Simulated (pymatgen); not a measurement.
# Replacing Si by Ge in SiP₂O₇: what the powder lines tell

SiP₂O₇ in the monoclinic space group P2₁/c, a = 4.345 Å, b = 7.235 Å, c = 6.356 Å and β = 103.7° (computed by DFT). Kinematic patterns for Cu Kα₁ radiation (1.5406 Å), with 10 %, 30 % and 40 % of the Si atoms replaced at random by Ge. Each pattern is scaled to its strongest line.

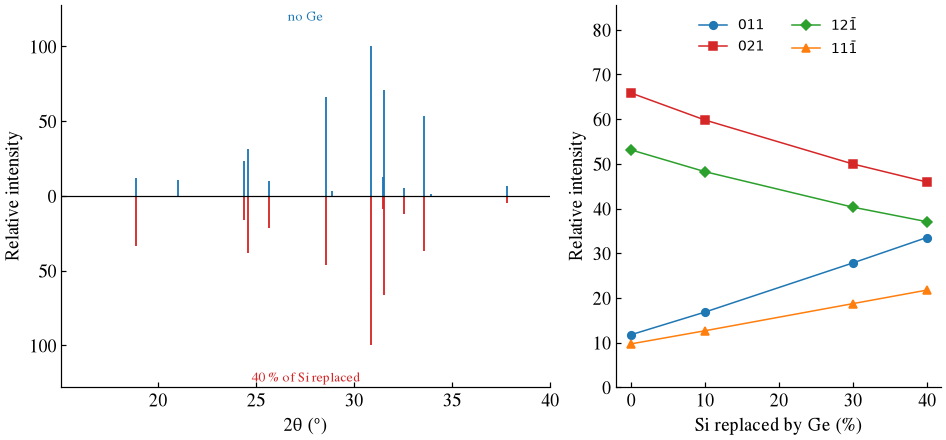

(011) at 18.88° changes most, from 12 % of the strongest line to 34 %. Ge has 32 electrons, Si 14, so the site scatters X-rays more strongly, and lines in which it adds to or cancels the other atoms grow or fade. The cell was kept fixed, so the lines stay where they are; in a real solid solution the lattice constants would change too and shift them. The structure is taken as given: this run doesn't tell whether it is the form that the compound takes at room conditions.

Wall times of the underlying runs (pymatgen, X-ray powder pattern, SiP2O7): 4 runs, 1.3 to 1.4 s each, on 1 thread of Arm Neoverse V2, shared host.
